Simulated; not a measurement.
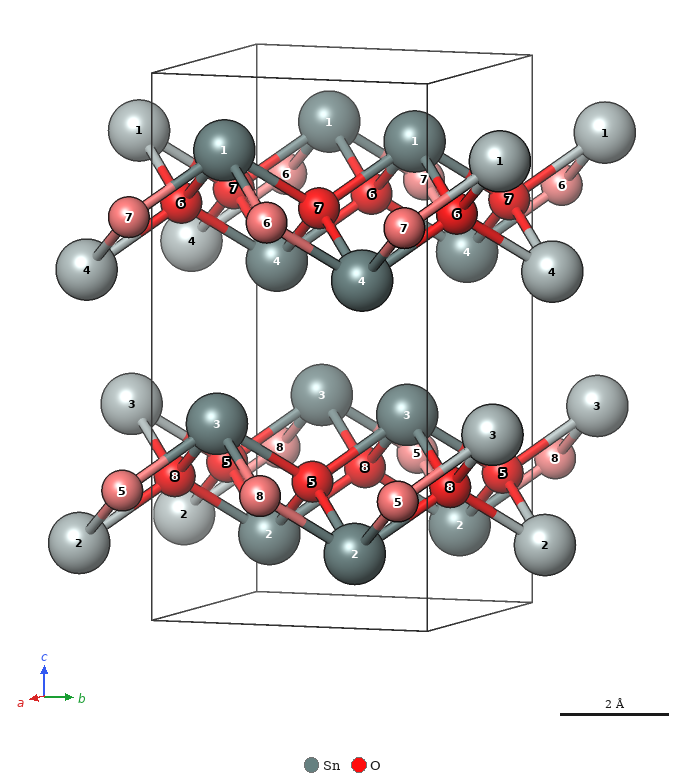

Fig. 1: The starting structure (ball-and-stick view of the cell 2 times as large as that of the calculation, set on its symmetry axes, seen slightly off an axis; neighbours outside the cell are drawn fainter; atoms are numbered from 1 in the order of the input). An atom can appear more than once, as a periodic image. Near neighbours in the periodic cell (some may lie outside the picture): Sn has 4 O at 2.25 to 2.26 Å; O has 4 Sn at 2.25 to 2.26 Å.

**Run report: SnO, geometry relaxation (part 1 of 2)**

System: SnO (Cmce, 8 atoms in the cell).
Method: DFT PBE, scalar-relativistic, plane waves, PAW, no spin polarisation.

The structure derives from a Materials Project entry. It belongs to a series of runs on one base structure; here: relaxed kmesh: [10, 10, 4] Gamma-centred. Figures and captions count atoms from 1; the log counts them from 0 in places.

Output
```
Engine: dft, x86_64-unknown-linux-gnu
Pseudopotentials: kind: paw
Pseudopotential: Sn, paw, valence charge 14, recommended cutoff 420 eV (normal), Sn.paw
Pseudopotential: O, paw, valence charge 6, recommended cutoff 420 eV (normal), O.paw
Functional definition: PBE
  parameter kappa = 0.804
  parameter beta = 0.06672455060314922
  exchange = pbe_x(kappa = kappa, mu = beta*pi^2/3)
  correlation = pbe_c(beta = beta)
Crystal: 8 atoms, lattice volume = 153.188 Å³
Basis set: ecut = 420 eV, 3027 PW (Γ), exchange–correlation on 54×54×144 points (8 copies of the dense FFT grid, shifted against one another)
Bands: 48, of which v1, the nominal top of the filled ones, is band 40 counted from 1 (39 counted from 0)
Symmetry: 8 space group operations
Space group: Cmce (ITA 64), of the structure as read, at distance tolerance 5.4e-5 Å
k-points: 93 of 400
Non-local potential: Sn, projectors of the file, l = 0: 2, l = 1: 2, l = 2: 2, l = 3: 2
Non-local potential: O, projectors of the file, l = 0: 2, l = 1: 2, l = 2: 1
PAW form: soft (Blöchl's): semilocal exchange-correlation on the pseudo side does not see the compensation charge
PAW one-centre angular grid: Sn, 590 points (default); XC on 64 Gauss nodes
PAW one-centre angular grid: O, 110 points (default); XC on 64 Gauss nodes
Initial density: superposition of atomic densities (neutral atoms: chi_scale 0, normalization atom), corrected by the library's trained network
Initial wavefunctions: pseudopotential atomic-orbital guess
Functional: x = pbe(κ = 0.804, μ = 0.2195149727645171), c = pbe(β = 0.06672455060314922)
SCF iter   1: F=—  HF=-26366.799310 eV  |F-HF|=—  |Δ(HF+E_count)|=         —  Δρ=1.33e-3  dr2=2.28e-3  ethr=1.77e-3  ⟨swp⟩=6.4  Hψ=17589  notcnv=0  defer=3
preconditioner: auto → Resta (q_TF=auto, 2.448 Å⁻¹)  ε∞=3.3  [insulator: Δε(μ)=0.541 eV  Ē_g=17.827 eV  σ=0.020 eV  W_gap=1.00  n_scr=38 (ndim 8)  ℏωp=26.8 eV  f_vac=0.036  D(μ)=0.00/eV (n_scr^D=0)  ε∞_Penn≈3.3]
SCF iter   2: F=—  HF=-26366.801263 eV  |F-HF|=—  |Δ(HF+E_count)|=   1.95e-3  Δρ=8.63e-4  dr2=7.66e-4  ethr=2.85e-6  ⟨swp⟩=2.4  Hψ=9517  notcnv=0  defer=286
SCF iter   3: F=—  HF=-26366.802199 eV  |F-HF|=—  |Δ(HF+E_count)|=   9.35e-4  Δρ=4.11e-4  dr2=2.36e-4  ethr=9.58e-7  ⟨swp⟩=2.2  Hψ=6939  notcnv=0  defer=286
SCF iter   4: F=—  HF=-26366.802228 eV  |F-HF|=—  |Δ(HF+E_count)|=   2.90e-5  Δρ=1.17e-4  dr2=3.03e-5  ethr=2.95e-7  ⟨swp⟩=2.0  Hψ=6016  notcnv=0  defer=286
SCF iter   5: F=—  HF=-26366.802141 eV  |F-HF|=—  |Δ(HF+E_count)|=   8.68e-5  Δρ=3.28e-5  dr2=1.69e-6  ethr=3.79e-8  ⟨swp⟩=2.6  Hψ=7061  notcnv=0  defer=286
SCF iter   6: F=—  HF=-26366.802143 eV  |F-HF|=—  |Δ(HF+E_count)|=   1.98e-6  Δρ=1.09e-5  dr2=1.88e-7  ethr=2.11e-9  ⟨swp⟩=2.7  Hψ=7234  notcnv=0  defer=286
SCF iter   7: F=-26366.802143 eV  HF=-26366.802143 eV  |F-HF|=1.09e-8  |Δ(HF+E_count)|=   2.95e-7  Δρ=2.39e-6  dr2=7.77e-9  ethr=1.25e-10  ⟨swp⟩=13.6  Hψ=30868  notcnv=0
SCF 1 converged in 7 iterations: F = -26366.802143 eV  dr2 = 7.77e-9
  greatest PAW one-centre occupation: 0.993 electrons in one spin orbital (limit 2), on the Sn atom at site 1 (counted from 0), in its partial waves of l = 2
relax step   1: F+E_penalty+E_count = -26366.80214319 eV  Δ(F+E_penalty+E_count) = +0.000e0 eV  max|allowed force component| = 8.298e-2 eV/Å  Δτ_max = 0.0000 Å  P = -0.389 GPa  Ω = 153.188 Å³  (7 SCF iters, dr2 threshold 1.00e-7 eV, accepted)
Crystal: 8 atoms, lattice volume = 153.013 Å³
Initial density: handed on by an earlier stage of this run
Initial wavefunctions: those handed on with the density
iter 1 solved again at ethr=4.74e-4 eV; its pass at ethr=3.10e-3 eV (dr2=3.79e-1 eV) is discarded
SCF iter   1: F=—  HF=-26366.857125 eV  |F-HF|=—  |Δ(HF+E_count)|=         —  Δρ=1.95e-2  dr2=3.79e-1  ethr=4.74e-4  ⟨swp⟩=1.5  Hψ=24311  notcnv=0
preconditioner: auto → Resta (q_TF=auto, 2.449 Å⁻¹)  ε∞=3.2  [insulator: Δε(μ)=0.562 eV  Ē_g=17.906 eV  σ=0.020 eV  W_gap=1.00  n_scr=38 (ndim 8)  ℏωp=26.8 eV  f_vac=0.036  D(μ)=0.00/eV (n_scr^D=0)  ε∞_Penn≈3.2]
SCF iter   2: F=—  HF=-26366.789599 eV  |F-HF|=—  |Δ(HF+E_count)|=   6.75e-2  Δρ=9.13e-3  dr2=7.41e-2  ethr=4.73e-4  ⟨swp⟩=3.4  Hψ=8835  notcnv=0
SCF iter   3: F=—  HF=-26366.789363 eV  |F-HF|=—  |Δ(HF+E_count)|=   2.37e-4  Δρ=2.63e-3  dr2=7.74e-3  ethr=9.27e-5  ⟨swp⟩=3.4  Hψ=9011  notcnv=0
SCF iter   4: F=—  HF=-26366.790146 eV  |F-HF|=—  |Δ(HF+E_count)|=   7.83e-4  Δρ=1.60e-3  dr2=3.66e-3  ethr=9.67e-6  ⟨swp⟩=2.1  Hψ=7067  notcnv=0
SCF iter   5: F=—  HF=-26366.789506 eV  |F-HF|=—  |Δ(HF+E_count)|=   6.40e-4  Δρ=2.36e-4  dr2=7.55e-5  ethr=4.58e-6  ⟨swp⟩=2.0  Hψ=6643  notcnv=0
SCF iter   6: F=—  HF=-26366.789446 eV  |F-HF|=—  |Δ(HF+E_count)|=   5.93e-5  Δρ=5.67e-5  dr2=5.00e-6  ethr=9.44e-8  ⟨swp⟩=2.1  Hψ=8108  notcnv=0
SCF iter   7: F=-26366.789452 eV  HF=-26366.789452 eV  |F-HF|=1.06e-7  |Δ(HF+E_count)|=   5.35e-6  Δρ=1.06e-5  dr2=1.80e-7  ethr=6.44e-10  ⟨swp⟩=10.1  Hψ=34363  notcnv=0
SCF 2 converged in 7 iterations: F = -26366.789452 eV  dr2 = 1.80e-7
  greatest PAW one-centre occupation: 0.993 electrons in one spin orbital (limit 2), on the Sn atom at site 3 (counted from 0), in its partial waves of l = 2
relax step   2: F+E_penalty+E_count = -26366.78945189 eV  Δ(F+E_penalty+E_count) = +1.269e-2 eV  max|allowed force component| = 6.635e-2 eV/Å  Δτ_max = 0.1920 Å  P = +0.145 GPa  Ω = 153.013 Å³  energy of the carried Pulay correction = +4.518e-4 eV  (7 SCF iters, dr2 threshold 5.15e-7 eV, rejected (line search))
Crystal: 8 atoms, lattice volume = 152.768 Å³
Basis set: ecut = 420 eV, 3019 PW (Γ), exchange–correlation on 54×54×144 points (8 copies of the dense FFT grid, shifted against one another)
iter 1 solved again at ethr=1.94e-4 eV; its pass at ethr=3.10e-3 eV (dr2=1.55e-1 eV) is discarded
SCF iter   1: F=—  HF=-26366.839328 eV  |F-HF|=—  |Δ(HF+E_count)|=         —  Δρ=1.27e-2  dr2=1.59e-1  ethr=1.94e-4  ⟨swp⟩=2.0  Hψ=21017  notcnv=0
preconditioner: auto → Resta (q_TF=auto, 2.449 Å⁻¹)  ε∞=3.3  [insulator: Δε(μ)=0.540 eV  Ē_g=17.871 eV  σ=0.020 eV  W_gap=1.00  n_scr=38 (ndim 8)  ℏωp=26.9 eV  f_vac=0.035  D(μ)=0.00/eV (n_scr^D=0)  ε∞_Penn≈3.3]
SCF iter   2: F=—  HF=-26366.810985 eV  |F-HF|=—  |Δ(HF+E_count)|=   2.83e-2  Δρ=5.96e-3  dr2=3.08e-2  ethr=1.94e-4  ⟨swp⟩=3.6  Hψ=8919  notcnv=0
SCF iter   3: F=—  HF=-26366.810949 eV  |F-HF|=—  |Δ(HF+E_count)|=   3.53e-5  Δρ=1.60e-3  dr2=2.88e-3  ethr=3.85e-5  ⟨swp⟩=3.4  Hψ=8984  notcnv=0
SCF iter   4: F=—  HF=-26366.811352 eV  |F-HF|=—  |Δ(HF+E_count)|=   4.03e-4  Δρ=1.04e-3  dr2=1.51e-3  ethr=3.60e-6  ⟨swp⟩=2.1  Hψ=7065  notcnv=0
SCF iter   5: F=—  HF=-26366.811074 eV  |F-HF|=—  |Δ(HF+E_count)|=   2.79e-4  Δρ=1.54e-4  dr2=3.19e-5  ethr=1.89e-6  ⟨swp⟩=2.0  Hψ=6030  notcnv=0
SCF iter   6: F=—  HF=-26366.811000 eV  |F-HF|=—  |Δ(HF+E_count)|=   7.37e-5  Δρ=3.70e-5  dr2=1.99e-6  ethr=3.98e-8  ⟨swp⟩=2.1  Hψ=8083  notcnv=0
SCF iter   7: F=—  HF=-26366.811002 eV  |F-HF|=—  |Δ(HF+E_count)|=   1.86e-6  Δρ=6.53e-6  dr2=6.41e-8  ethr=2.48e-9  ⟨swp⟩=2.1  Hψ=6072  notcnv=0
SCF iter   8: F=—  HF=-26366.811002 eV  |F-HF|=—  |Δ(HF+E_count)|=   5.45e-8  Δρ=2.04e-6  dr2=6.14e-9  ethr=8.01e-11  ⟨swp⟩=2.0  Hψ=8184  notcnv=0
SCF iter   9: F=—  HF=-26366.811002 eV  |F-HF|=—  |Δ(HF+E_count)|=   6.64e-9  Δρ=5.67e-7  dr2=4.16e-10  ethr=7.68e-12  ⟨swp⟩=2.0  Hψ=8184  notcnv=0
SCF iter  10: F=-26366.811002 eV  HF=-26366.811002 eV  |F-HF|=1.09e-11  |Δ(HF+E_count)|=  8.51e-10  Δρ=1.02e-7  dr2=1.30e-11  ethr=1.00e-12  ⟨swp⟩=7.2  Hψ=22032  notcnv=0
SCF 3 converged in 10 iterations: F = -26366.811002 eV  dr2 = 1.30e-11
relax step   3: F+E_penalty+E_count = -26366.81100199 eV  Δ(F+E_penalty+E_count) = -8.859e-3 eV  max|allowed force component| = 1.764e-2 eV/Å  Δτ_max = 0.0699 Å  P = -0.053 GPa  Ω = 152.768 Å³  energy of the carried Pulay correction = +1.083e-3 eV  (10 SCF iters, accepted)
Crystal: 8 atoms, lattice volume = 152.035 Å³
Basis set: ecut = 420 eV, 3009 PW (Γ), exchange–correlation on 54×54×144 points (8 copies of the dense FFT grid, shifted against one another)
iter 1 solved again at ethr=7.50e-7 eV; its pass at ethr=3.10e-3 eV (dr2=6.00e-4 eV) is discarded
SCF iter   1: F=—  HF=-26366.813315 eV  |F-HF|=—  |Δ(HF+E_count)|=         —  Δρ=6.89e-4  dr2=6.06e-4  ethr=7.50e-7  ⟨swp⟩=2.9  Hψ=22091  notcnv=0
preconditioner: auto → Resta (q_TF=auto, 2.451 Å⁻¹)  ε∞=3.3  [insulator: Δε(μ)=0.500 eV  Ē_g=17.862 eV  σ=0.020 eV  W_gap=1.00  n_scr=38 (ndim 8)  ℏωp=26.9 eV  f_vac=0.033  D(μ)=0.00/eV (n_scr^D=0)  ε∞_Penn≈3.3]
SCF iter   2: F=—  HF=-26366.813188 eV  |F-HF|=—  |Δ(HF+E_count)|=   1.27e-4  Δρ=3.16e-4  dr2=9.94e-5  ethr=7.50e-7  ⟨swp⟩=2.9  Hψ=8001  notcnv=0
SCF iter   3: F=—  HF=-26366.813098 eV  |F-HF|=—  |Δ(HF+E_count)|=   8.96e-5  Δρ=1.56e-4  dr2=3.11e-5  ethr=1.24e-7  ⟨swp⟩=3.0  Hψ=8184  notcnv=0
SCF iter   4: F=—  HF=-26366.813096 eV  |F-HF|=—  |Δ(HF+E_count)|=   2.31e-6  Δρ=4.37e-5  dr2=2.80e-6  ethr=3.89e-8  ⟨swp⟩=2.0  Hψ=5797  notcnv=0
SCF iter   5: F=—  HF=-26366.813096 eV  |F-HF|=—  |Δ(HF+E_count)|=   4.26e-7  Δρ=9.44e-6  dr2=1.47e-7  ethr=3.50e-9  ⟨swp⟩=2.0  Hψ=5889  notcnv=0
SCF iter   6: F=-26366.813096 eV  HF=-26366.813096 eV  |F-HF|=6.38e-9  |Δ(HF+E_count)|=   7.16e-8  Δρ=1.97e-6  dr2=5.67e-9  ethr=4.01e-11  ⟨swp⟩=9.5  Hψ=27472  notcnv=0
SCF 4 converged in 6 iterations: F = -26366.813096 eV  dr2 = 5.67e-9
relax step   4: F+E_penalty+E_count = -26366.81309631 eV  Δ(F+E_penalty+E_count) = -2.094e-3 eV  max|allowed force component| = 1.608e-2 eV/Å  Δτ_max = 0.0078 Å  P = -0.003 GPa  Ω = 152.035 Å³  energy of the carried Pulay correction = +2.977e-3 eV  (6 SCF iters, dr2 threshold 3.21e-8 eV, accepted)
Crystal: 8 atoms, lattice volume = 152.107 Å³
iter 1 solved again at ethr=1.40e-7 eV; its pass at ethr=3.10e-3 eV (dr2=1.12e-4 eV) is discarded
SCF iter   1: F=—  HF=-26366.813141 eV  |F-HF|=—  |Δ(HF+E_count)|=         —  Δρ=3.60e-4  dr2=1.18e-4  ethr=1.40e-7  ⟨swp⟩=2.9  Hψ=21061  notcnv=0
preconditioner: auto → Resta (q_TF=auto, 2.451 Å⁻¹)  ε∞=3.3  [insulator: Δε(μ)=0.517 eV  Ē_g=17.869 eV  σ=0.020 eV  W_gap=1.00  n_scr=38 (ndim 8)  ℏωp=26.9 eV  f_vac=0.033  D(μ)=0.00/eV (n_scr^D=0)  ε∞_Penn≈3.3]
SCF iter   2: F=—  HF=-26366.813124 eV  |F-HF|=—  |Δ(HF+E_count)|=   1.67e-5  Δρ=1.73e-4  dr2=2.52e-5  ethr=1.40e-7  ⟨swp⟩=2.6  Hψ=8133  notcnv=0
SCF iter   3: F=—  HF=-26366.813040 eV  |F-HF|=—  |Δ(HF+E_count)|=   8.48e-5  Δρ=5.62e-5  dr2=3.93e-6  ethr=3.15e-8  ⟨swp⟩=2.8  Hψ=7929  notcnv=0
SCF iter   4: F=—  HF=-26366.813039 eV  |F-HF|=—  |Δ(HF+E_count)|=   5.01e-7  Δρ=2.62e-5  dr2=9.61e-7  ethr=4.92e-9  ⟨swp⟩=2.0  Hψ=6287  notcnv=0
SCF iter   5: F=—  HF=-26366.813039 eV  |F-HF|=—  |Δ(HF+E_count)|=   1.35e-7  Δρ=5.04e-6  dr2=3.95e-8  ethr=1.20e-9  ⟨swp⟩=2.0  Hψ=5742  notcnv=0
SCF iter   6: F=-26366.813039 eV  HF=-26366.813039 eV  |F-HF|=1.91e-9  |Δ(HF+E_count)|=   1.11e-8  Δρ=1.06e-6  dr2=1.77e-9  ethr=2.02e-11  ⟨swp⟩=8.6  Hψ=26515  notcnv=0
SCF 5 converged in 6 iterations: F = -26366.813039 eV  dr2 = 1.77e-9
relax step   5: F+E_penalty+E_count = -26366.81303905 eV  Δ(F+E_penalty+E_count) = +5.727e-5 eV  max|allowed force component| = 1.107e-2 eV/Å  Δτ_max = 0.0035 Å  P = +0.025 GPa  Ω = 152.107 Å³  energy of the carried Pulay correction = +2.792e-3 eV  (6 SCF iters, dr2 threshold 1.62e-8 eV, accepted)
Crystal: 8 atoms, lattice volume = 152.159 Å³
iter 1 solved again at ethr=3.46e-8 eV; its pass at ethr=3.10e-3 eV (dr2=2.77e-5 eV) is discarded
SCF iter   1: F=—  HF=-26366.813079 eV  |F-HF|=—  |Δ(HF+E_count)|=         —  Δρ=2.11e-4  dr2=2.92e-5  ethr=3.46e-8  ⟨swp⟩=3.4  Hψ=21618  notcnv=0
preconditioner: auto → Resta (q_TF=auto, 2.451 Å⁻¹)  ε∞=3.3  [insulator: Δε(μ)=0.519 eV  Ē_g=17.867 eV  σ=0.020 eV  W_gap=1.00  n_scr=38 (ndim 8)  ℏωp=26.9 eV  f_vac=0.033  D(μ)=0.00/eV (n_scr^D=0)  ε∞_Penn≈3.3]
SCF iter   2: F=—  HF=-26366.812995 eV  |F-HF|=—  |Δ(HF+E_count)|=   8.37e-5  Δρ=1.05e-4  dr2=8.12e-6  ethr=3.46e-8  ⟨swp⟩=2.0  Hψ=7117  notcnv=0
SCF iter   3: F=—  HF=-26366.812991 eV  |F-HF|=—  |Δ(HF+E_count)|=   4.05e-6  Δρ=1.52e-5  dr2=3.35e-7  ethr=1.02e-8  ⟨swp⟩=2.0  Hψ=8129  notcnv=0
SCF iter   4: F=—  HF=-26366.812990 eV  |F-HF|=—  |Δ(HF+E_count)|=   3.96e-7  Δρ=9.52e-6  dr2=1.20e-7  ethr=4.19e-10  ⟨swp⟩=2.1  Hψ=6514  notcnv=0
SCF iter   5: F=—  HF=-26366.812990 eV  |F-HF|=—  |Δ(HF+E_count)|=   7.04e-9  Δρ=3.92e-6  dr2=2.03e-8  ethr=1.50e-10  ⟨swp⟩=2.0  Hψ=6264  notcnv=0
SCF iter   6: F=-26366.812990 eV  HF=-26366.812990 eV  |F-HF|=9.75e-10  |Δ(HF+E_count)|=   3.70e-9  Δρ=9.48e-7  dr2=1.28e-9  ethr=9.58e-12  ⟨swp⟩=8.1  Hψ=24901  notcnv=0
SCF 6 converged in 6 iterations: F = -26366.812990 eV  dr2 = 1.28e-9
relax step   6: F+E_penalty+E_count = -26366.81299038 eV  Δ(F+E_penalty+E_count) = +4.866e-5 eV  max|allowed force component| = 1.829e-4 eV/Å  Δτ_max = 0.0021 Å  P = +0.000 GPa  Ω = 152.159 Å³  energy of the carried Pulay correction = +2.657e-3 eV  (6 SCF iters, dr2 threshold 7.66e-9 eV, accepted)
Initial wavefunctions: pseudopotential atomic-orbital guess (no wavefunctions were taken with the density)
iter 1 solved again at ethr=1.10e-7 eV; its pass at ethr=3.10e-3 eV (dr2=8.81e-5 eV) is discarded
SCF iter   1: F=—  HF=-26366.810568 eV  |F-HF|=—  |Δ(HF+E_count)|=         —  Δρ=4.63e-5  dr2=5.30e-7  ethr=1.10e-7  ⟨swp⟩=3.3  Hψ=29025  notcnv=0
SCF iter   2: F=—  HF=-26366.810487 eV  |F-HF|=—  |Δ(HF+E_count)|=   8.14e-5  Δρ=2.28e-5  dr2=2.43e-7  ethr=6.62e-10  ⟨swp⟩=2.7  Hψ=8393  notcnv=0
SCF iter   3: F=—  HF=-26366.810487 eV  |F-HF|=—  |Δ(HF+E_count)|=   2.00e-7  Δρ=1.13e-5  dr2=3.20e-8  ethr=3.04e-10  ⟨swp⟩=2.0  Hψ=5872  notcnv=0
SCF iter   4: F=—  HF=-26366.810487 eV  |F-HF|=—  |Δ(HF+E_count)|=   6.68e-8  Δρ=7.43e-7  dr2=7.24e-10  ethr=4.00e-11  ⟨swp⟩=2.0  Hψ=6324  notcnv=0
SCF iter   5: F=-26366.810487 eV  HF=-26366.810487 eV  |F-HF|=4.37e-11  |Δ(HF+E_count)|=  2.33e-10  Δρ=2.38e-7  dr2=3.59e-11  ethr=1.00e-12  ⟨swp⟩=5.1  Hψ=22855  notcnv=0
SCF 7 converged in 5 iterations: F = -26366.810487 eV  dr2 = 3.59e-11
relax step   7: F+E_penalty+E_count = -26366.81048707 eV  Δ(F+E_penalty+E_count) = +2.503e-3 eV  max|allowed force component| = 3.565e-4 eV/Å  Δτ_max = 0.0000 Å  P = -0.023 GPa  Ω = 152.159 Å³  stress off target by 4.45e-2 GPa  SCF on the basis re-selected at this cell (its energy is not comparable with the rows above)  (5 SCF iters)
```

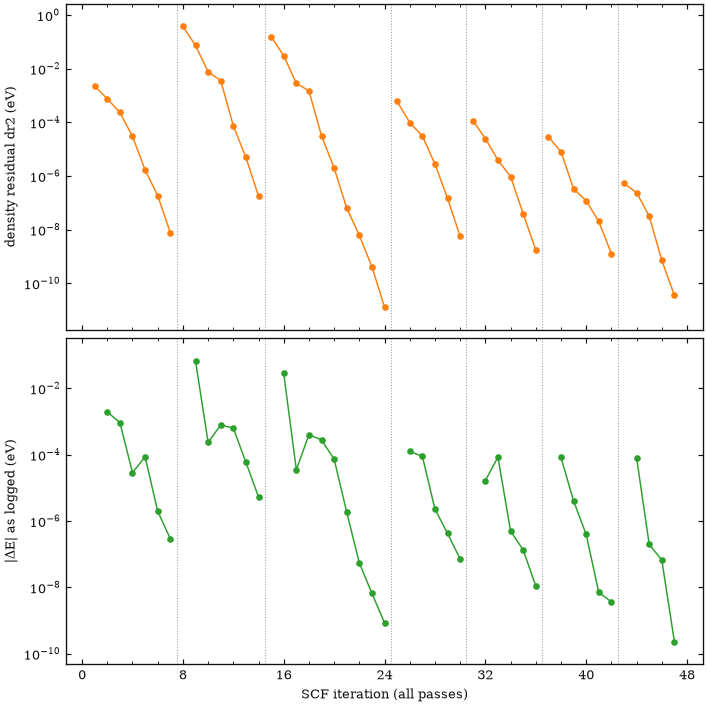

Fig. 2: Convergence of the self-consistent field: density residual dr2 and size of the energy change against the SCF iteration. The dotted lines part the SCF passes of the relaxation: geometry steps, rejected trials and re-solves on a re-selected basis. The 7 passes take 5 to 10 iterations each, 47 in all.

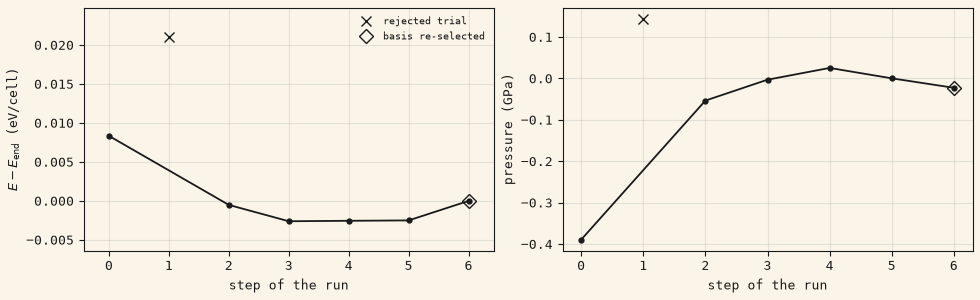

Fig. 3: Progress of the relaxation, step by step (the first geometry is step 0 here and step 1 in the log).

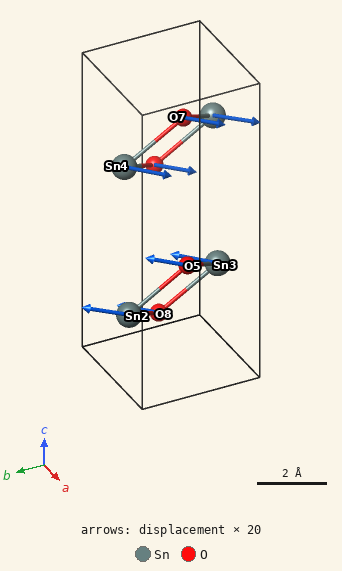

Fig. 4: The starting structure with the displacements (without the part carried along by the change of the cell) as blue arrows, magnified 20 times (ball-and-stick view of the cell of the calculation, seen at an oblique angle). The largest moves relative to the cell, 0.074 Å, are those of Sn1, Sn2, Sn3 and Sn4. By element the largest moves are Sn 0.074 Å, O 0.066 Å. The drawn cell changes as follows: a = b 3.871 → 3.868 Å (−0.1 %), c 10.222 → 10.171 Å (−0.5 %); the volume changes by −0.7 %. Among the contacts that change: Sn1–O6 2.264 → 2.255 Å. The space group (tolerance 0.01 Å) goes from Cmce (No. 64) to P4/nmm (No. 129). After 5 geometry steps the energy has fallen by 10.8 meV per cell of the calculation. Largest force component: 0.083 eV/Å at the start, 0.00036 eV/Å at the end. The pressure goes from −0.39 to −0.02 GPa. The line search rejected the trial step at point 1 (counted from 0) and went back. A last SCF at the same geometry on a re-selected plane-wave basis shifts the energy by +2.5 meV per cell of the calculation. (Atoms are counted from 1 in the order of the input.)

Run time: the PBE cell relaxation behind this (8 atoms in its input) took 5.5 min of wall time on 2 threads of Intel Xeon at 2.5 GHz (Skylake/Cascade Lake), with a peak memory of 0.8 GiB. Launch command: `dft run input.yaml --threads 2 --pin off --max-ram 5120MiB --backend cpu --events-out ev --progress --plain --runs-dir out`. The host was shared, and the program was a development build.
